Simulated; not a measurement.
# Ti(OH)F3 (F₃HOTi): single points with varied inputs

How do the results and run time of Ti(OH)F3 (F₃HOTi) respond when the settings are drawn wide?

The runs use an electronic-structure code, Gaussian basis; the settings change from run to run.

### Step 1. The geometry

The geometry comes from an earlier relaxation with PBE-D4/def2-SVP; it is a stationary point.

6 atoms, charge 0, spin multiplicity 1.

Atoms are counted from 1 here; the program's logs count them from 0.

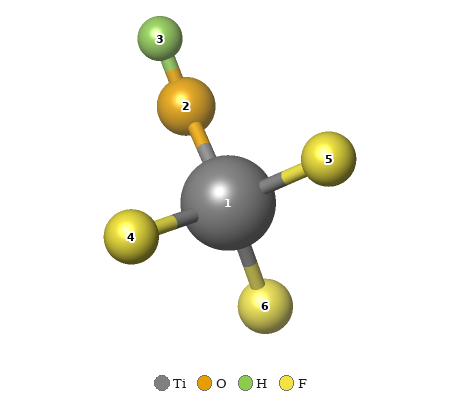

The structure; titanium grey, oxygen amber, hydrogen green, fluorine yellow; atoms are numbered from 1 in the order of the file.

### Step 2. B97M-V/6-31G

Set apart from the defaults: charge +1, multiplicity 2, relativity set to scalar.

in.yaml reads:

```yaml
crystal:
  periodic: [false, false, false]
  atoms:
    - {symbol: Ti, position_ang: [-0.064833, -0.120655, -0.411610]}
    - {symbol: O, position_ang: [-0.038828, -0.046724, 1.359618]}
    - {symbol: H, position_ang: [0.301860, 0.564039, 2.035957]}
    - {symbol: F, position_ang: [1.576376, -0.110981, -1.027325]}
    - {symbol: F, position_ang: [-0.877989, 1.294986, -1.049922]}
    - {symbol: F, position_ang: [-0.896587, -1.580665, -0.906718]}
basis:
  gaussian: {orbitals: 6-31G}
total_charge: 1
magnetization: {spin_polarized: true, initial_magnetization: 1}
hamiltonian: {xc: {name: B97M-V}, pseudopotentials: {relativity: scalar}}
scf: {omitted_lower_state_checks: [starts]}
output: {forces: true}
```

Command:

```
$ dft run in.yaml --threads 4 --pin off --events-out ev --progress --plain --max-ram 3916MiB
```

Standard output:

```text
Functional definition: B97M-V
  name "B97M-V"
  cite "Mardirossian & Head-Gordon, J. Chem. Phys. 142, 074111 (2015) doi:10.1063/1.4907719"
  cite "Becke, J. Chem. Phys. 107, 8554 (1997) doi:10.1063/1.475007"
  cite "Vydrov & Van Voorhis, J. Chem. Phys. 133, 244103 (2010) doi:10.1063/1.3521275"
  # Of w^i u^j: cxij and so on, Table III.
  parameter cx00 = 1.000
  parameter cx01 = 1.308
  parameter cx02 = 1.901
  parameter cx10 = 0.416
  parameter cx11 = 3.070
  parameter css00 = 1.000
  parameter css02 = -1.855
  parameter css10 = -5.668
  parameter css32 = -20.497
  parameter css42 = -20.364
  parameter cos00 = 1.000
  parameter cos01 = 1.573
  parameter cos03 = -6.298
  parameter cos10 = 2.535
  parameter cos32 = -6.427
  parameter b = 6.0
  parameter c = 0.01
  gx(w, u) = cx00 + cx01*u + cx02*u^2 + (cx10 + cx11*u)*w
  gss(w, u) = css00 + css02*u^2 + css10*w + (css32*w^3 + css42*w^4)*u^2
  gos(w, u) = cos00 + cos01*u + cos03*u^3 + cos10*w + cos32*w^3*u^2
  exchange = spin_sum(e_x_unif_s*gx(b97_w, b97_u_x))
  correlation = spin_sum(e_c_pw_mod_same_spin*gss(b97_w, b97_u_same))
      + integral(e_c_pw_mod_opposite_spin*gos(b97_w_opposite, b97_u_opposite)) + vv10(b, c)
these checks for a lower state are left out or cut short: starts
863 factors; their error is unknown
mean field evaluation 1: about -33400.3680 eV, gradient 7.4e1 eV
mean field evaluation 2: about -32737.6274 eV, gradient 3.8e2 eV
mean field evaluation 4: about -33382.3522 eV, gradient 1.0e2 eV
mean field evaluation 8: about -33419.9215 eV, gradient 8.1e0 eV
mean field evaluation 16: about -33420.1406 eV, gradient 1.0e-1 eV
mean field evaluation 32: about -33420.1406 eV, gradient 2.5e-5 eV
mean field -33420.14063670 eV, -1228.1675154140 hartree, gradient 1.5e-7 eV, S^2 0.761408; 0 other end points of the search recorded, 0 dependent functions left out
the calculation of the forces begins
reference -33420.14077246 eV, -1228.1675204027 hartree; 29, 28 occupied and 38, 39 virtual orbitals, 863 factors
Total energy: -33420.14077246 eV, -1228.1675204027 hartree
Relativity: scalar
Atom 0 at    -0.064833    -0.120655    -0.411610 Å, force    -0.808330    -1.478912    -5.342928 eV/Å
Atom 1 at    -0.038828    -0.046724     1.359618 Å, force     0.215935     0.422123     3.474386 eV/Å
Atom 2 at     0.301860     0.564039     2.035957 Å, force     0.114032     0.223866     1.120948 eV/Å
Atom 3 at     1.576376    -0.110981    -1.027325 Å, force     0.158654    -0.029171     0.217100 eV/Å
Atom 4 at    -0.877989     1.294986    -1.049922 Å, force    -0.103807     0.115195     0.215009 eV/Å
Atom 5 at    -0.896587    -1.580665    -0.906718 Å, force     0.423516     0.746899     0.315485 eV/Å
Dipole moment:     0.218666     0.401192     1.107829 e Å
Checks for a lower state left out: starts
```

Run time: 25 s. Hardware: 4 threads of Arm Neoverse V1, shared host.

Largest force 5.602 eV/Å, ⟨S²⟩ 0.761.

### Step 3. r2SCAN0/def2-SVP

Options: charge +1, multiplicity 2, D4 dispersion.

Changes to in.yaml since step 2:

```diff
@@ -10,7 +10,6 @@
 basis:
-  gaussian: {orbitals: 6-31G}
+  gaussian: {orbitals: def2-SVP}
 total_charge: 1
 magnetization: {spin_polarized: true, initial_magnetization: 1}
-hamiltonian: {xc: {name: B97M-V}, pseudopotentials: {relativity: scalar}}
-scf: {omitted_lower_state_checks: [starts]}
+hamiltonian: {xc: {name: r2SCAN0}, dispersion: d4}
 output: {forces: true}
```

Launched as before.

Standard output:

```text
Functional definition: r2SCAN0
  name "r2SCAN0"
  cite "Bursch, Neugebauer, Ehlert & Grimme, J. Chem. Phys. 156, 134105 (2022) doi:10.1063/5.0086040"
  cite "Furness, Kaplan, Ning, Perdew & Sun, J. Phys. Chem. Lett. 11, 8208 (2020) doi:10.1021/acs.jpclett.0c02405"
  cite "Furness, Kaplan, Ning, Perdew & Sun, J. Phys. Chem. Lett. 11, 9248 (2020) doi:10.1021/acs.jpclett.0c03077"
  parent r2scan
  parameter a = 0.25
  parameter k0 = 0.174
  parameter k1 = 0.065
  parameter a1 = 4.9479
  exchange = (1 - a)*r2scan_x(k0 = k0, k1 = k1, a1 = a1) + a*exact_x
  correlation = r2scan_c
909 factors; integrals over basis functions are off by at most 1.3e-3 eV
mean field evaluation 1: about -33288.4476 eV, gradient 6.9e1 eV
mean field evaluation 2: about -32833.4258 eV, gradient 3.5e2 eV
mean field evaluation 4: about -33303.6590 eV, gradient 2.1e1 eV
mean field evaluation 8: about -33305.1343 eV, gradient 1.2e0 eV
mean field evaluation 16: about -33305.2405 eV, gradient 5.0e-3 eV
mean field evaluation 32: about -33305.2405 eV, gradient 5.2e-5 eV
mean field -33305.24046220 eV, -1223.9450118830 hartree, gradient 1.2e-6 eV, S^2 0.759162; 2 other end points of the search recorded, 0 dependent functions left out
the calculation of the forces begins
reference -33305.24052646 eV, -1223.9450142446 hartree; 29, 28 occupied and 63, 64 virtual orbitals, 909 factors
Total energy: -33305.26531774 eV, -1223.9459253073 hartree
Atom 0 at    -0.064833    -0.120655    -0.411610 Å, force    -0.358613    -0.761826    -8.535127 eV/Å
Atom 1 at    -0.038828    -0.046724     1.359618 Å, force     0.028942     0.120752     4.569619 eV/Å
Atom 2 at     0.301860     0.564039     2.035957 Å, force     0.218598     0.399539     0.894465 eV/Å
Atom 3 at     1.576376    -0.110981    -1.027325 Å, force    -1.911263    -0.061996     1.099793 eV/Å
Atom 4 at    -0.877989     1.294986    -1.049922 Å, force     0.898449    -1.673186     1.125452 eV/Å
Atom 5 at    -0.896587    -1.580665    -0.906718 Å, force     1.123886     1.976717     0.845797 eV/Å
Dipole moment:     0.179034     0.336201     1.356944 e Å
```

Run time: 13 s. Hardware: 4 threads of Arm Neoverse V1, shared host.

Largest force 8.577 eV/Å, ⟨S²⟩ 0.759.

### Step 4. revPBE0/def2-mTZVPP

Options: multiplicity 3, the search for lower states set to off.

Changes to in.yaml since step 3:

```diff
@@ -10,6 +10,6 @@
 basis:
-  gaussian: {orbitals: def2-SVP}
-total_charge: 1
-magnetization: {spin_polarized: true, initial_magnetization: 1}
-hamiltonian: {xc: {name: r2SCAN0}, dispersion: d4}
+  gaussian: {orbitals: def2-mTZVPP}
+magnetization: {spin_polarized: true, initial_magnetization: 2}
+hamiltonian: {xc: {name: revPBE0}}
+scf: {lower_state_search: off}
 output: {forces: true}
```

The command is unchanged.

Standard output:

```text
Functional definition: revPBE0
  name "revPBE0"
  cite "Zhang & Yang, Phys. Rev. Lett. 80, 890 (1998) doi:10.1103/PhysRevLett.80.890"
  cite "Adamo & Barone, J. Chem. Phys. 110, 6158 (1999) doi:10.1063/1.478522"
  cite "Perdew, Burke & Ernzerhof, Phys. Rev. Lett. 77, 3865 (1996) doi:10.1103/PhysRevLett.77.3865"
  parameter a = 0.25
  parameter kappa = 1.245
  parameter beta = 0.06672455060314922
  exchange = (1 - a)*pbe_x(kappa = kappa, mu = beta*pi^2/3) + a*exact_x
  correlation = pbe_c(beta = beta)
these checks for a lower state are left out or cut short: stability, starts, cluster_reference, orbital_swaps, neighbouring_geometries, increment
1117 factors; their error is unknown
mean field evaluation 1: about -33320.9399 eV, gradient 4.5e1 eV
mean field evaluation 2: about -33293.4293 eV, gradient 1.0e2 eV
mean field evaluation 4: about -33326.6681 eV, gradient 3.8e0 eV
mean field evaluation 8: about -33326.7458 eV, gradient 2.1e-1 eV
mean field evaluation 16: about -33326.9070 eV, gradient 9.1e-3 eV
mean field evaluation 32: about -33326.9142 eV, gradient 1.2e-5 eV
mean field -33326.91417869 eV, -1224.7415062731 hartree, gradient 1.5e-6 eV, S^2 2.006468; 0 other end points of the search recorded, 0 dependent functions left out
the calculation of the forces begins
reference -33326.91420419 eV, -1224.7415072101 hartree; 30, 28 occupied and 104, 106 virtual orbitals, 1117 factors
Total energy: -33326.91420419 eV, -1224.7415072101 hartree
Atom 0 at    -0.064833    -0.120655    -0.411610 Å, force     0.496155    -1.283648    -5.811111 eV/Å
Atom 1 at    -0.038828    -0.046724     1.359618 Å, force     0.094885     0.258471     6.781323 eV/Å
Atom 2 at     0.301860     0.564039     2.035957 Å, force     0.128826     0.348982     0.351062 eV/Å
Atom 3 at     1.576376    -0.110981    -1.027325 Å, force     2.429828    -0.002529    -0.239437 eV/Å
Atom 4 at    -0.877989     1.294986    -1.049922 Å, force    -1.775240     2.491510    -0.590548 eV/Å
Atom 5 at    -0.896587    -1.580665    -0.906718 Å, force    -1.374455    -1.812785    -0.491290 eV/Å
Dipole moment:     0.171029     0.308665     1.170161 e Å
Checks for a lower state left out: stability, starts, cluster_reference, orbital_swaps, neighbouring_geometries, increment
```

It took 4.8 s on 4 threads of Arm Neoverse V1, shared host.

Largest force 6.787 eV/Å, dipole 5.87 D, ⟨S²⟩ 2.006.

### Step 5. The runs in one table

```tsv
level	charge	multiplicity	geometry	functions	energy (eV)	time
B97M-V/6-31G	1	2	relaxed	67	-33420.141	25 s
r2SCAN0/def2-SVP	1	2	relaxed	92	-33305.265	13 s
revPBE0/def2-mTZVPP	0	3	relaxed	134	-33326.914	4.8 s
```

### Step 6. Outcome

| quantity | value |
| --- | --- |
| runs | 3 |
| quickest | revPBE0/def2-mTZVPP, 4.8 s |
| slowest | B97M-V/6-31G, 25 s |

**Reading.** The runs differ in state or geometry as well as level, so their energies can't be set against each other. Run time spans a factor of 5, from revPBE0/def2-mTZVPP to B97M-V/6-31G. The jobs differ in tasks and options as well as level.
